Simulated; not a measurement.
# How the lattice of Sc₃InB takes up heat

Sc₃InB, cubic, space group Pm3̄m (No. 221), with a = 4.636 Å. The phonons behind the curve were computed with PBEsol by linear response on a 4 × 4 × 4 mesh of wavevectors, at the computed lattice constants.

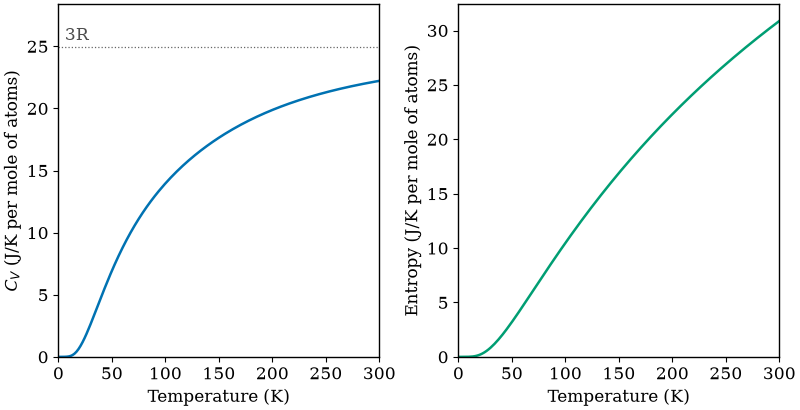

At 300 K the heat capacity is 22.2 J/K per mole of atoms, 89 % of the classical 3R = 24.9. It passes half of the classical value at 86 K. The highest phonon frequency is 516 cm⁻¹, which corresponds to 743 K: far below that temperature the stiffest modes are hardly excited. The vibrational entropy at 300 K is 30.8 J/K per mole of atoms. All of this is harmonic, at constant volume.

The run (DFPT phonons, PBEsol, Sc3InB, 5 atoms, k-mesh 8×8×8, cutoff 420 eV, q-mesh 4×4×4) took 17 min on 4 threads of Arm Neoverse V2, shared host.
